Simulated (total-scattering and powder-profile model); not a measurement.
# K₃SiF₇: one structure, two pair distribution functions

K₃SiF₇, tetragonal, space group P4/mbm (No. 127); a = 7.610 Å and c = 5.506 Å (computed by DFT). Both functions were computed from this structure, cut at Q = 18 Å⁻¹.

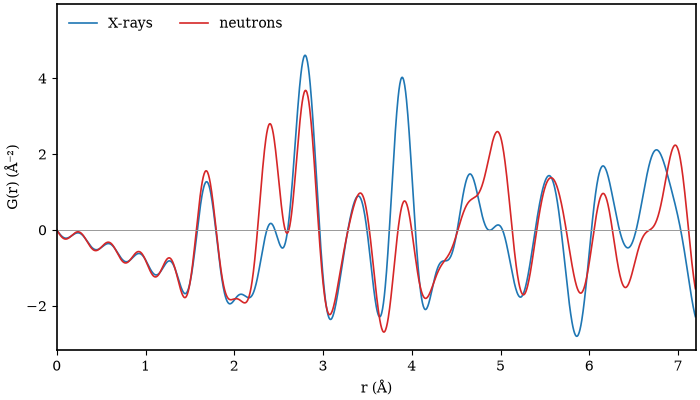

Every pair of atoms contributes at the same distance to both curves, but not with the same weight, since it counts by the product of what both atoms scatter. K–K pairs, nearest at 3.90 Å, have a weight of 2.43 with X-rays and 0.54 with neutrons (1 would be a pair of average scatterers). X-rays weigh atoms by their electrons (K 19, Si 14 and F 9), neutrons by nuclear scattering lengths (K 3.7 fm, Si 4.1 fm and F 5.7 fm). Whether K₃SiF₇ takes this structure at room conditions isn't tested here.
